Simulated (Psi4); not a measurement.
# wB97X-V/def2-SVP run of C4H6 (cyclobutene)

Aim: the vertical singlet–triplet gap of C4H6 (cyclobutene) at wB97X-V/def2-SVP, from 2 runs. 

Program for the calculation: Psi4 1.11.

1 further run of the same task is left out (set aside as unsound or not needed).

**The experiment to reproduce.**

NIST CCCBDB quotes, for the gas: dipole moment 0.13 D.

The results are compared with them further down.

### 1 The molecule

C4H6: 10 atoms, total charge 0, spin state singlet. As SMILES, `C1=CCC1`. The coordinates come from a PBE0-D4/def2-TZVP relaxation.

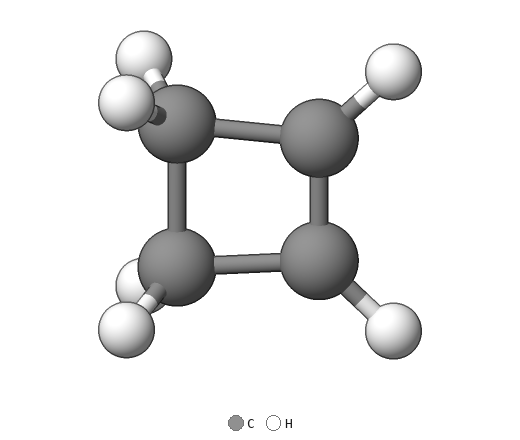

The structure, seen from a chosen angle (carbon grey, hydrogen white).

### 2 A single-point energy at wB97X-V/def2-SVP

The input, run_ase.py:

```python
import numpy as np
from ase.calculators.psi4 import Psi4
from ase import Atoms

a = Atoms(['C', 'C', 'C', 'C', 'H', 'H', 'H', 'H', 'H', 'H'], positions=[
    [-0.330000, 1.010500, -0.386400],
    [-1.095000, 0.121800, 0.249600],
    [0.015700, -0.884200, 0.415100],
    [0.909300, 0.154000, -0.327900],
    [-0.516400, 1.994800, -0.800900],
    [-2.137500, 0.111500, 0.547000],
    [-0.118800, -1.833400, -0.110700],
    [0.317500, -1.095900, 1.444600],
    [1.737300, 0.553600, 0.264000],
    [1.301000, -0.184000, -1.291300],
])
calc = Psi4(atoms=a, method='wb97x-v', basis='def2-SVP', memory='1600MB', num_threads=1, charge=0, multiplicity=1, label='psi4-calc')
calc.psi4.set_options({'puream': True, 'e_convergence': 1e-09, 'd_convergence': 1e-08, 'scf_type': 'pk', 'dft_radial_points': 99, 'dft_spherical_points': 590})
a.calc = calc

print(f'energy: {a.get_potential_energy():.6f} eV')
```

Launch:

```sh
$ python run_ase.py
```

psi4-calc.dat, cut to the lines that bear on the results:

```text
[...]
  Running in c1 symmetry.
[...]
  Nuclear repulsion =  113.694935757934644
[...]
  Multiplicity = 1
[...]
  Nalpha       = 15
  Nbeta        = 15
[...]
    Number of basis functions: 86
[...]
   @RKS iter   1:  -155.67316791677183   -2.24596e-01   5.75111e-03 DIIS/ADIIS
[...]
   @RKS iter  11:  -155.81637215679686   -1.02318e-12   2.26883e-09 DIIS
[...]
    Orbital Energies [Eh]
    ---------------------
    Doubly Occupied:
       1A    -10.280423     2A    -10.280406     3A    -10.278010
       4A    -10.277247     5A     -0.990068     6A     -0.776549
       7A     -0.763633     8A     -0.623536     9A     -0.613425
      10A     -0.573421    11A     -0.489771    12A     -0.462581
      13A     -0.431250    14A     -0.420332    15A     -0.348422
[...]
  @RKS Final Energy:  -155.81637215679686
   => Energetics <=
    Nuclear Repulsion Energy =            113.6949357579346440
    One-Electron Energy =                -433.0650774270749253
    Two-Electron Energy =                 179.7094047854218388
    DFT Exchange-Correlation Energy =     -16.2722654611449755
    Empirical Dispersion Energy =           0.0000000000000000
    VV10 Nonlocal Energy =                  0.1166301880665161
    Total Energy =                       -155.8163721567968594
[...]
 Multipole Moments:
 ------------------------------------------------------------------------------------
     Multipole            Electronic (a.u.)      Nuclear  (a.u.)        Total (a.u.)
 ------------------------------------------------------------------------------------
 L = 1.  Multiply by 2.5417464519 to convert [e a0] to [Debye]
 Dipole X            :         -1.0659591            1.1099155            0.0439564
 Dipole Y            :          0.8448213           -0.8796648           -0.0348436
 Dipole Z            :         -0.1016176            0.1058212            0.0042036
 Magnitude           :                                                    0.0562487
[...]
```

On the terminal:

```text
energy: -4239.979452 eV
```

It took 2 min on 1 thread of Intel Xeon 6975P-C (Granite Rapids), shared host; peak memory 1 GiB.

### 3 The triplet at the same level

The input, input.in:

```
memory 1.6 GB

molecule mol {
  0 3
  C     -0.330000     1.010500    -0.386400
  C     -1.095000     0.121800     0.249600
  C      0.015700    -0.884200     0.415100
  C      0.909300     0.154000    -0.327900
  H     -0.516400     1.994800    -0.800900
  H     -2.137500     0.111500     0.547000
  H     -0.118800    -1.833400    -0.110700
  H      0.317500    -1.095900     1.444600
  H      1.737300     0.553600     0.264000
  H      1.301000    -0.184000    -1.291300
  symmetry c1
  no_reorient
  no_com
}

set reference uks
set puream true
set e_convergence 1e-09
set d_convergence 1e-08
set scf_type pk
set dft_radial_points 99
set dft_spherical_points 590
set maxiter 200

energy("wb97x-v/def2-SVP")
print_variables()
```

Launch:

```sh
$ psi4 -n 1 input.in input.out
```

input.out, cut to the lines that bear on the results:

```text
[...]
  Running in c1 symmetry.
[...]
  Nuclear repulsion =  113.694935757934658
[...]
  Multiplicity = 3
[...]
  Nalpha       = 16
  Nbeta        = 14
[...]
    Number of basis functions: 86
[...]
   @UKS iter   1:  -155.49701276863479   -4.84407e-02   5.73784e-03 ADIIS/DIIS
[...]
   @UKS iter  11:  -155.65148743951647   -1.06581e-11   5.70753e-09 DIIS
[...]
   @S^2 Observed:                2.006323908E+00
[...]
    Orbital Energies [Eh]
    ---------------------
    Alpha Occupied:
       1A    -10.282734     2A    -10.282718     3A    -10.270814
       4A    -10.270196     5A     -1.009809     6A     -0.793702
       7A     -0.770515     8A     -0.632216     9A     -0.618459
      10A     -0.588947    11A     -0.499405    12A     -0.474538
      13A     -0.436270    14A     -0.424229    15A     -0.410795
      16A     -0.184022
    Alpha Virtual:
      17A      0.159291    18A      0.191778    19A      0.194096
      20A      0.196660    21A      0.221973    22A      0.263385
      23A      0.269484    24A      0.283452    25A      0.397173
[...]
  @UKS Final Energy:  -155.65148743951647
   => Energetics <=
    Nuclear Repulsion Energy =            113.6949357579346582
    One-Electron Energy =                -432.8272114640549262
    Two-Electron Energy =                 179.6703169913232045
    DFT Exchange-Correlation Energy =     -16.3062714074081967
    Empirical Dispersion Energy =           0.0000000000000000
    VV10 Nonlocal Energy =                  0.1167426826887629
    Total Energy =                       -155.6514874395164725
[...]
 Multipole Moments:
 ------------------------------------------------------------------------------------
     Multipole            Electronic (a.u.)      Nuclear  (a.u.)        Total (a.u.)
 ------------------------------------------------------------------------------------
 L = 1.  Multiply by 2.5417464519 to convert [e a0] to [Debye]
 Dipole X            :          4.6899329           -4.5672791            0.1226538
 Dipole Y            :         -3.7995630            3.7023514           -0.0972116
 Dipole Z            :          0.4744929           -0.4627939            0.0116990
 Magnitude           :                                                    0.1569424
[...]
```

It took 2.2 min on 1 thread of Intel Xeon 6975P-C (Granite Rapids), shared host; peak memory 1 GiB.

### 4 What came out

At wB97X-V/def2-SVP:

| quantity | value |
| --- | --- |
| singlet: total energy | -155.81637 Eh |
| singlet: dipole moment | 0.14 D |
| singlet: HOMO energy | -9.48 eV |
| singlet: LUMO energy | 3.00 eV |
| singlet: HOMO–LUMO gap | 12.48 eV |
| triplet: total energy | -155.65149 Eh |
| triplet: dipole moment | 0.40 D |
| triplet: HOMO energy (highest over α and β) | -5.01 eV |
| triplet: LUMO energy (lowest over α and β) | -1.47 eV |
| triplet: ⟨S²⟩ | 2.006 |
| vertical energy of the triplet above the singlet | 4.487 eV |

**Reading.** At this shape the triplet lies 4.49 eV (433 kJ/mol) above the singlet. At wB97X-V/def2-SVP: Experiment gives 0.13 D for the dipole moment (NIST CCCBDB), so the computed value is 0.01 D (10 %) too high.
